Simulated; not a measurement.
**Single-point calculation, with input and output: CH5AlBF**

CH5AlBF, computed with RKS B3LYP-D4/def2-TZVPP.

The geometry comes from this level: PBE0-D4/def2-TZVP.

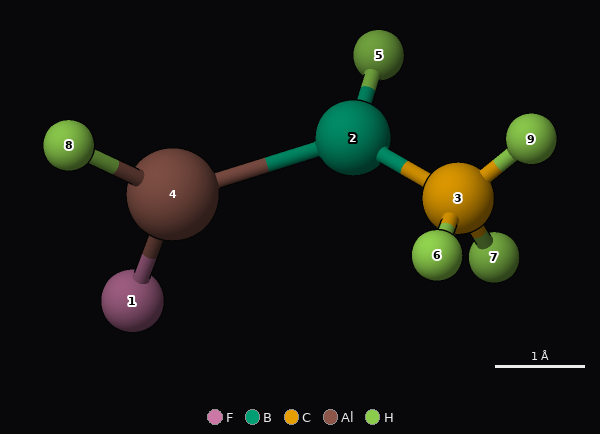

Fig. 1: The input geometry (ball-and-stick view, seen at a tilt; atoms are numbered from 1 in the order of the input). Sticks mark near contacts. Bond lengths as drawn: Al–B 2.13 Å, Al–F 1.66 Å, Al–H 1.59 Å, B–C 1.55 Å, B–H 1.21 Å and C–H 1.09 to 1.11 Å.

## The input
```yaml
crystal:
  periodic: [false, false, false]
  atoms:
    - {symbol: F, position_ang: [-1.053504, -1.855918, -2.028062]}
    - {symbol: B, position_ang: [-0.025008, 0.554592, -0.098968]}
    - {symbol: C, position_ang: [1.493344, 0.673813, 0.211686]}
    - {symbol: Al, position_ang: [-1.088068, -1.253282, -0.481489]}
    - {symbol: H, position_ang: [-0.626676, 1.594514, -0.192641]}
    - {symbol: H, position_ang: [2.004987, -0.216914, 0.578733]}
    - {symbol: H, position_ang: [1.913212, 0.876545, -0.792172]}
    - {symbol: H, position_ang: [-1.943297, -2.111755, 0.546974]}
    - {symbol: H, position_ang: [1.769656, 1.541414, 0.816568]}
basis:
  gaussian: {orbitals: def2-TZVPP}
hamiltonian: {xc: {name: B3LYP}, dispersion: d4}
```

Hardware: 2 threads of Arm Neoverse V2, 23 GiB of memory available, shared host.

Command:
```bash
dft run in.yaml --threads 2 --pin off --events-out ev --progress --plain --max-ram 4352MiB
```

## Output
```
Functional definition: B3LYP
  name "B3LYP"
  cite "Stephens, Devlin, Chabalowski & Frisch, J. Phys. Chem. 98, 11623 (1994) doi:10.1021/j100096a001"
  cite "Becke, Phys. Rev. A 38, 3098 (1988) doi:10.1103/PhysRevA.38.3098"
  cite "Lee, Yang & Parr, Phys. Rev. B 37, 785 (1988) doi:10.1103/PhysRevB.37.785"
  cite "Vosko, Wilk & Nusair, Can. J. Phys. 58, 1200 (1980) doi:10.1139/p80-159"
  parameter a0 = 0.2
  parameter ax = 0.72
  parameter ac = 0.81
  exchange = (1 - a0 - ax)*slater_x + ax*b88_x + a0*exact_x
  correlation = (1 - ac)*vwn_rpa_c + ac*lyp_c
1093 factors; their error is unknown
mean field evaluation 1: about -11103.9114 eV, gradient 6.6e1 eV
mean field evaluation 2: about -11093.3944 eV, gradient 1.0e2 eV
mean field evaluation 4: about -11112.7030 eV, gradient 5.6e0 eV
mean field evaluation 8: about -11112.7668 eV, gradient 4.0e-2 eV
mean field evaluation 16: about -11112.7709 eV, gradient 7.2e-5 eV
mean field -11112.77094279 eV, -408.3867996407 hartree, gradient 7.2e-5 eV, S^2 0.000000; 0 other end points of the search recorded, 0 dependent functions left out
reference -11112.77123168 eV, -408.3868102574 hartree; 19, 19 occupied and 186, 186 virtual orbitals, 1093 factors
Total energy: -11112.97903610 eV, -408.3944469289 hartree
```

## Results in brief

| quantity | value |
| --- | --- |
| outcome | converged |
| total energy | −11112.9790 eV |
| mean-field energy | −11112.7712 eV |
| dispersion energy | −0.2078 eV |
| SCF solution under orbital rotations | stable |
| wall time | 2.1 s (CPU time 4 s) |
| peak memory | 0.3 GiB |
